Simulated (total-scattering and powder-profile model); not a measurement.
# Pair distribution function of Ti₂FeS₄

Heideite (Ti₂FeS₄) (space group C2/m, No. 12), with a = 13.340 Å, b = 3.437 Å, c = 5.953 Å and β = 116.4°. The reduced pair distribution function G(r) below was computed from this structure for X-rays, with data up to Q = 27 Å⁻¹.

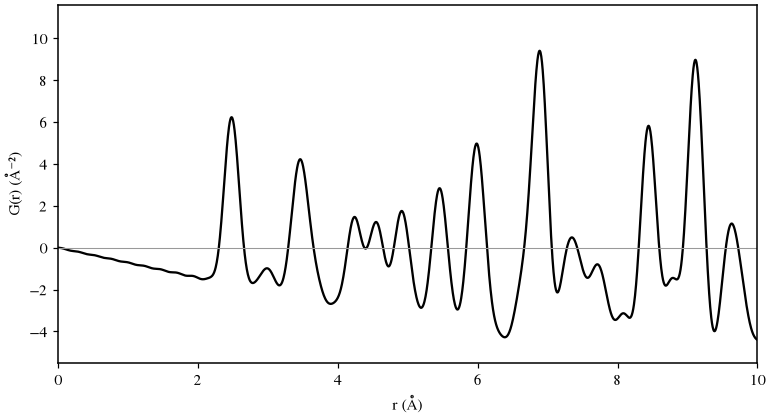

The first peak, at 2.48 Å, comes from Ti–S pairs: in the structure Ti has six S neighbours at 2.48 Å. Fe–S pairs at 2.48 Å lie under the same peak or beside it. Next come Ti–Fe pairs at 2.99 Å. Below the first distance there are no pairs, so G(r) falls along −4πρ₀r, here with ρ₀ = 0.057 atoms/Å³; the ripples on that line and between the peaks come from the cut at Q = 27 Å⁻¹. With X-rays a pair counts by the product of its electrons: Fe–Fe weighs 2.6 times as much as S–S.
